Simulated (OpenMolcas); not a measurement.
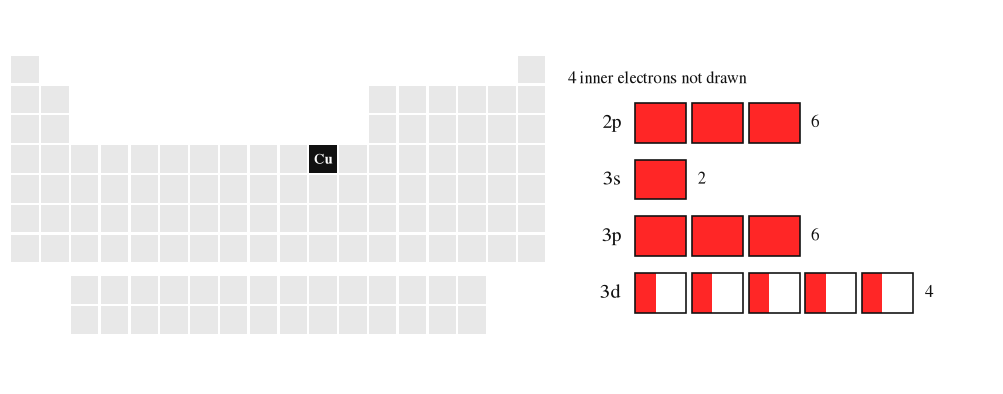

**Figure 1.** Left, the place of copper in the periodic table; right, the outer shells of the leading configuration of the lowest level: a box for each of the 2l + 1 orbitals, shaded by the share of the shell that is filled, with the electron count at the right.

# Cu⁷⁺: multiconfigurational calculation

Cu⁷⁺. Computed at this level: state-averaged XMS-CASPT2, IPEA shift 0.1, imaginary shift 0.25 hartree, closed shells 2s 2p 3s 3p correlated, active space 4 electrons in the shell 3d, basis ANO-L-VDZP, non-relativistic scalar Hamiltonian, spin-orbit coupling by RASSI with atomic mean-field integrals (OpenMolcas).

### The input
```
&GATEWAY
Coord
1

Cu 0.0 0.0 0.0
Basis=ANO-L-VDZP
Group=XYZ
NoMove
AngMom=0.0 0.0 0.0
AMFI
&SEWARD
&RASSCF
FileOrb=start.orb
Symmetry=1
Spin=5
nActEl=4 0 0
Inactive=3 6
Ras2=5 0
CIRoot=5 5 1
SDav=5
CIMx=300
Iter=120 100
PrWF=0.3
OrbListing=Nothing
MaxOrb=0
Atom
>>> COPY $Project.JobIph JOB001
&RASSCF
FileOrb=start.orb
Symmetry=1
Spin=3
nActEl=4 0 0
Inactive=3 6
Ras2=5 0
CIRoot=45 45 1
SDav=45
CIMx=300
Iter=120 100
PrWF=0.3
OrbListing=Nothing
MaxOrb=0
Atom
>>> COPY $Project.JobIph JOB002
&RASSCF
FileOrb=start.orb
Symmetry=1
Spin=1
nActEl=4 0 0
Inactive=3 6
Ras2=5 0
CIRoot=50 50 1
SDav=50
CIMx=300
Iter=120 100
PrWF=0.3
OrbListing=Nothing
MaxOrb=0
Atom
>>> COPY $Project.JobIph JOB003
&RASSI
NrOfJobIphs=3 5 45 50
1 2 3 4 5
1 2 3 4 5 6 7 8 9 10 11 12 13 14 15 16 17 18 19 20 21 22 23 24 25 26 27
28 29 30 31 32 33 34 35 36 37 38 39 40 41 42 43 44 45
1 2 3 4 5 6 7 8 9 10 11 12 13 14 15 16 17 18 19 20 21 22 23 24 25 26 27
28 29 30 31 32 33 34 35 36 37 38 39 40 41 42 43 44 45 46 47 48 49 50
IphNames
JOB001
JOB002
JOB003
EJob
SpinOrbit
DIPRint=1.0
SOCoupling=1000.0
Subsets=2
MEES
Property=10
'ANGMOM' 1 'ANGMOM' 2 'ANGMOM' 3 'MLTPL  1' 1 'MLTPL  1' 2 'MLTPL  1' 3
'AMFI' 1 'AMFI' 2 'AMFI' 3 'MLTPL  2' 6
SOProperty=3
'ANGMOM' 1 'ANGMOM' 2 'ANGMOM' 3
>>> COPY JOB001 $Project.JobIph
&CASPT2
XMultistate=5 1 2 3 4 5
Frozen=1 0
IPEA=0.1
Imaginary=0.25
MaxIter=60
WThr=0.0 0.3 0.05
PrWF=0.5
NoMix
>>> COPY JOB002 $Project.JobIph
&CASPT2
XMultistate=45 1 2 3 4 5 6 7 8 9 10 11 12 13 14 15 16 17 18 19 20 21 22
23 24 25 26 27 28 29 30 31 32 33 34 35 36 37 38 39 40 41 42 43 44 45
Frozen=1 0
IPEA=0.1
Imaginary=0.25
MaxIter=60
WThr=0.0 0.3 0.05
PrWF=0.5
NoMix
>>> COPY JOB003 $Project.JobIph
&CASPT2
XMultistate=50 1 2 3 4 5 6 7 8 9 10 11 12 13 14 15 16 17 18 19 20 21 22
23 24 25 26 27 28 29 30 31 32 33 34 35 36 37 38 39 40 41 42 43 44 45 46
47 48 49 50
Frozen=1 0
IPEA=0.1
Imaginary=0.25
MaxIter=60
WThr=0.0 0.3 0.05
PrWF=0.5
NoMix
```

The file start.orb holds starting orbitals from an earlier step. A driver script formed the levels outside the program, from RASSI's spin-orbit matrix and the CASPT2 energies (for multi-state variants, the effective Hamiltonian), averaged over the components of each term or state. The log and the time are those of the CASPT2 step.

Launched with:
```bash
OMP_NUM_THREADS=1 MOLCAS_MEM=2252 MOLCAS_PROJECT=a pymolcas a.inp > a.log  # once for each step of the input, in one work folder
```

### Log (extracts)
```
--- CASPT2 ---
Orbital specifications:
      -----------------------

      Symmetry species                           1   2
                                                ag  au
      Frozen orbitals                            1   0
      Inactive orbitals                          2   6
      Active orbitals                            5   0
      Secondary orbitals                         7  13
      Deleted orbitals                           0   0
      Number of basis functions                 15  19
Type of calculation                        XMS-CASPT2
      Fock operator                              state-average
      IPEA shift                                 0.10
      Real shift                                 0.00
      Imaginary shift                            0.25
      The input orbitals will be transformed to quasi-canonical
      The input states will be rotated to diagonalize the Fock operator
Reference energy:       -1622.9174638545
      E2 (Non-variational):      -0.2018447239
      Shift correction:          -0.0001663226
      E2 (Variational):          -0.2020110465
      Total energy:           -1623.1194749010
      Residual norm:              0.0000000356
      Reference weight:           0.97849
      Contributions to the CASPT2 correlation energy
      Active & Virtual Only:         -0.0157372315
      One Inactive Excited:          -0.0981406365
      Two Inactive Excited:          -0.0879668559
Reference energy:       -1622.9174638545
      E2 (Non-variational):      -0.2018479069
      Shift correction:          -0.0001663136
      E2 (Variational):          -0.2020142205
      Total energy:           -1623.1194780750
      Residual norm:              0.0000000357
      Reference weight:           0.97849
      Contributions to the CASPT2 correlation energy
      Active & Virtual Only:         -0.0157450862
      One Inactive Excited:          -0.0981496173
      Two Inactive Excited:          -0.0879532035
::    XMS-CASPT2 Root  1     Total energy:  -1623.11951739
::    XMS-CASPT2 Root  2     Total energy:  -1623.11950271
::    XMS-CASPT2 Root  3     Total energy:  -1623.11949555
::    XMS-CASPT2 Root  4     Total energy:  -1623.11947537
::    XMS-CASPT2 Root  5     Total energy:  -1623.11947022
--- CASPT2 ---
Orbital specifications:
      -----------------------

      Symmetry species                           1   2
                                                ag  au
      Frozen orbitals                            1   0
      Inactive orbitals                          2   6
      Active orbitals                            5   0
      Secondary orbitals                         7  13
      Deleted orbitals                           0   0
      Number of basis functions                 15  19
Type of calculation                        XMS-CASPT2
      Fock operator                              state-average
      IPEA shift                                 0.10
      Real shift                                 0.00
      Imaginary shift                            0.25
      The input orbitals will be transformed to quasi-canonical
      The input states will be rotated to diagonalize the Fock operator
Reference energy:       -1622.7541972249
      E2 (Non-variational):      -0.1986436070
      Shift correction:          -0.0001569226
      E2 (Variational):          -0.1988005297
      Total energy:           -1622.9529977545
      Residual norm:              0.0000007064
      Reference weight:           0.97921
      Contributions to the CASPT2 correlation energy
      Active & Virtual Only:         -0.0147813228
      One Inactive Excited:          -0.1023017716
      Two Inactive Excited:          -0.0815605127
Reference energy:       -1622.7541972249
      E2 (Non-variational):      -0.2221789611
      Shift correction:          -0.0001948718
      E2 (Variational):          -0.2223738329
      Total energy:           -1622.9765710578
      Residual norm:              0.0000008012
      Reference weight:           0.97577
      Contributions to the CASPT2 correlation energy
      Active & Virtual Only:         -0.0211546166
      One Inactive Excited:          -0.0959910015
      Two Inactive Excited:          -0.1050333430
::    XMS-CASPT2 Root  1     Total energy:  -1622.95297057
::    XMS-CASPT2 Root  2     Total energy:  -1622.95266554
::    XMS-CASPT2 Root  3     Total energy:  -1622.95253163
::    XMS-CASPT2 Root  4     Total energy:  -1622.95118229
::    XMS-CASPT2 Root  5     Total energy:  -1622.95109521
::    XMS-CASPT2 Root  6     Total energy:  -1622.95104734
::    XMS-CASPT2 Root  7     Total energy:  -1622.95094422
::    XMS-CASPT2 Root  8     Total energy:  -1622.95089299
::    XMS-CASPT2 Root  9     Total energy:  -1622.95088456
::    XMS-CASPT2 Root 10     Total energy:  -1622.95082362
::    XMS-CASPT2 Root 11     Total energy:  -1622.95076878
::    XMS-CASPT2 Root 12     Total energy:  -1622.95073631
::    XMS-CASPT2 Root 13     Total energy:  -1622.95060526
::    XMS-CASPT2 Root 14     Total energy:  -1622.95047776
::    XMS-CASPT2 Root 15     Total energy:  -1622.94277471
::    XMS-CASPT2 Root 16     Total energy:  -1622.94264084
::    XMS-CASPT2 Root 17     Total energy:  -1622.94250609
::    XMS-CASPT2 Root 18     Total energy:  -1622.94235641
::    XMS-CASPT2 Root 19     Total energy:  -1622.94230677
::    XMS-CASPT2 Root 20     Total energy:  -1622.94216733
::    XMS-CASPT2 Root 21     Total energy:  -1622.94210261
::    XMS-CASPT2 Root 22     Total energy:  -1622.92093124
::    XMS-CASPT2 Root 23     Total energy:  -1622.92087128
::    XMS-CASPT2 Root 24     Total energy:  -1622.92077944
::    XMS-CASPT2 Root 25     Total energy:  -1622.92073410
::    XMS-CASPT2 Root 26     Total energy:  -1622.92066640
::    XMS-CASPT2 Root 27     Total energy:  -1622.92061493
::    XMS-CASPT2 Root 28     Total energy:  -1622.92055233
::    XMS-CASPT2 Root 29     Total energy:  -1622.92052663
::    XMS-CASPT2 Root 30     Total energy:  -1622.92033071
--- CASPT2 ---
Orbital specifications:
      -----------------------

      Symmetry species                           1   2
                                                ag  au
      Frozen orbitals                            1   0
      Inactive orbitals                          2   6
      Active orbitals                            5   0
      Secondary orbitals                         7  13
      Deleted orbitals                           0   0
      Number of basis functions                 15  19
Type of calculation                        XMS-CASPT2
      Fock operator                              state-average
      IPEA shift                                 0.10
      Real shift                                 0.00
      Imaginary shift                            0.25
      The input orbitals will be transformed to quasi-canonical
      The input states will be rotated to diagonalize the Fock operator
Reference energy:       -1622.6727201279
      E2 (Non-variational):      -0.2215111464
      Shift correction:          -0.0001943839
      E2 (Variational):          -0.2217055303
      Total energy:           -1622.8944256582
      Residual norm:              0.0000005456
      Reference weight:           0.97582
      Contributions to the CASPT2 correlation energy
      Active & Virtual Only:         -0.0196255400
      One Inactive Excited:          -0.1010843929
      Two Inactive Excited:          -0.1008012135
Reference energy:       -1622.6727201279
      E2 (Non-variational):      -0.2220884528
      Shift correction:          -0.0001953151
      E2 (Variational):          -0.2222837679
      Total energy:           -1622.8950038958
      Residual norm:              0.0000005473
      Reference weight:           0.97574
      Contributions to the CASPT2 correlation energy
      Active & Virtual Only:         -0.0199620881
      One Inactive Excited:          -0.1005007973
      Two Inactive Excited:          -0.1016255674
::    XMS-CASPT2 Root  1     Total energy:  -1622.87980015
::    XMS-CASPT2 Root  2     Total energy:  -1622.87962439
::    XMS-CASPT2 Root  3     Total energy:  -1622.87947597
::    XMS-CASPT2 Root  4     Total energy:  -1622.87933790
::    XMS-CASPT2 Root  5     Total energy:  -1622.87921918
::    XMS-CASPT2 Root  6     Total energy:  -1622.87909581
::    XMS-CASPT2 Root  7     Total energy:  -1622.87907915
::    XMS-CASPT2 Root  8     Total energy:  -1622.87894526
::    XMS-CASPT2 Root  9     Total energy:  -1622.87882828
::    XMS-CASPT2 Root 10     Total energy:  -1622.86909373
::    XMS-CASPT2 Root 11     Total energy:  -1622.86883179
::    XMS-CASPT2 Root 12     Total energy:  -1622.86877300
::    XMS-CASPT2 Root 13     Total energy:  -1622.86870073
::    XMS-CASPT2 Root 14     Total energy:  -1622.86853233
::    XMS-CASPT2 Root 15     Total energy:  -1622.86846859
::    XMS-CASPT2 Root 16     Total energy:  -1622.86835651
::    XMS-CASPT2 Root 17     Total energy:  -1622.86832575
::    XMS-CASPT2 Root 18     Total energy:  -1622.86814833
::    XMS-CASPT2 Root 19     Total energy:  -1622.86811381
::    XMS-CASPT2 Root 20     Total energy:  -1622.86794066
::    XMS-CASPT2 Root 21     Total energy:  -1622.86776329
::    XMS-CASPT2 Root 22     Total energy:  -1622.86770443
::    XMS-CASPT2 Root 23     Total energy:  -1622.86161213
::    XMS-CASPT2 Root 24     Total energy:  -1622.81485387
::    XMS-CASPT2 Root 25     Total energy:  -1622.81471441
::    XMS-CASPT2 Root 26     Total energy:  -1622.81465741
::    XMS-CASPT2 Root 27     Total energy:  -1622.81456444
::    XMS-CASPT2 Root 28     Total energy:  -1622.81439864
::    XMS-CASPT2 Root 29     Total energy:  -1622.77024426
::    XMS-CASPT2 Root 30     Total energy:  -1622.77018596
```

### Spin-orbit levels, grouped by J and assigned (the lowest 15)

| Configuration | Level | E (cm⁻¹) | LS purity (%) | Landé g |
| --- | --- | --- | --- | --- |
| 3d⁴ | ⁵D₀ | 0 | 99 | – |
| 3d⁴ | ⁵D₁ | 407 | 99 | 1.501 |
| 3d⁴ | ⁵D₂ | 1,164 | 100 | 1.501 |
| 3d⁴ | ⁵D₃ | 2,203 | 100 | 1.500 |
| 3d⁴ | ⁵D₄ | 3,463 | 100 | 1.500 |
| 3d⁴ | ³P₀ | 34,630 | 97 | – |
| 3d⁴ | ³P₁ | 37,060 | 99 | 1.497 |
| 3d⁴ | ³H₄ | 37,850 | 90 | 0.829 |
| 3d⁴ | ³H₅ | 38,850 | 96 | 1.040 |
| 3d⁴ | ³H₆ | 39,820 | 99 | 1.166 |
| 3d⁴ | ³F₂ | 40,420 | 99 | 0.670 |
| 3d⁴ | ³F₃ | 40,530 | 89 | 1.047 |
| 3d⁴ | ³P₂ | 40,770 | 99 | 1.496 |
| 3d⁴ | ³F₄ | 41,000 | 86 | 1.208 |
| 3d⁴ | ³G₃ | 45,400 | 89 | 0.787 |

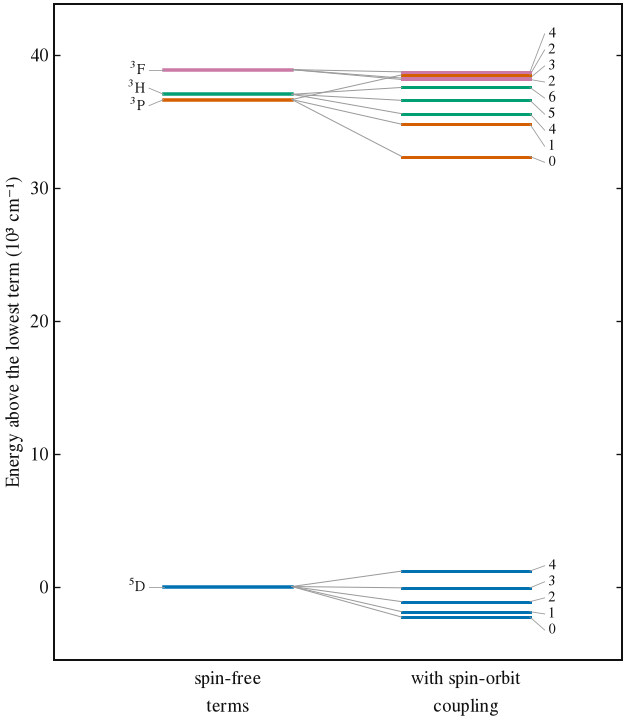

**Figure 2.** Terms of Cu⁷⁺ without and with spin-orbit coupling; numbers at the right are J. ⁵D (at 0) splits over 3,460 cm⁻¹ into J = 0, 1, 2, 3, 4 from the bottom up (normal); ³P (at 36,600 cm⁻¹) splits over 6,140 cm⁻¹ into J = 0, 1, 2 from the bottom up (normal); ³H (at 37,000 cm⁻¹) splits over 1,970 cm⁻¹ into J = 4, 5, 6 from the bottom up (normal); ³F (at 38,900 cm⁻¹) splits over 573 cm⁻¹ into J = 2, 3, 4 from the bottom up (normal). The ground level lies 2,300 cm⁻¹ below the lowest term.

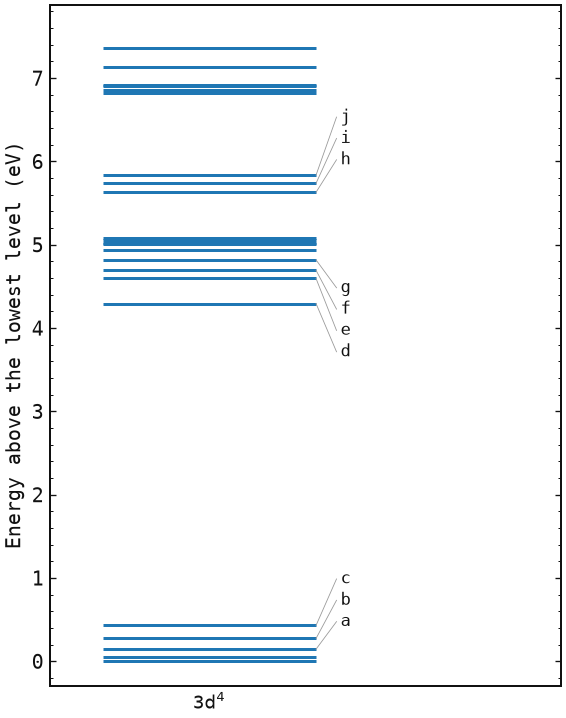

**Figure 3.** The lowest computed levels of Cu VIII (Cu⁷⁺), 12 of them lettered. a: 3d⁴ ⁵D₂ at 0.144 eV; b: 3d⁴ ⁵D₃ at 0.273 eV; c: 3d⁴ ⁵D₄ at 0.429 eV; d: 3d⁴ ³P₀ at 4.29 eV; e: 3d⁴ ³P₁ at 4.59 eV; f: 3d⁴ ³H₄ at 4.69 eV; g: 3d⁴ ³H₅ at 4.82 eV; h: 3d⁴ ³G₃ at 5.63 eV; i: 3d⁴ ³G₄ at 5.74 eV; j: 3d⁴ ³G₅ at 5.83 eV; k: 3d⁴ ¹I₆ at 7.14 eV; l: 3d⁴ ¹S₀ at 7.37 eV.

### Summary

| quantity | value |
| --- | --- |
| outcome | converged; degenerate states are split by up to 305 cm⁻¹ |
| lowest level | 3d⁴ ⁵D₀ |
| first excited level | 3d⁴ ⁵D₁, 407 cm⁻¹ |
| energy of the lowest spin-free term | −1623.11949 hartree |
| energy of the lowest spin-orbit level | −1623.12998 hartree |
| CASPT2 correlation energy | −0.2020 hartree |
| largest spread among components of a term | 305.0 cm⁻¹ |
| lowest reference weight | 0.973 |
| hardware | 1 thread of Arm Neoverse V1, 24 GiB of memory available, shared host |
| wall time | 13 s |

### Notes

The components of ¹I, which symmetry makes degenerate, are split by 305 cm⁻¹ in CASPT2, and those of 12 more by over 50 cm⁻¹. This is an artefact; the levels of such states rest on averages and are uncertain by about as much. Caveats: small basis contracted for the neutral atom, rough for a high charge; only configurations of the active space are included.
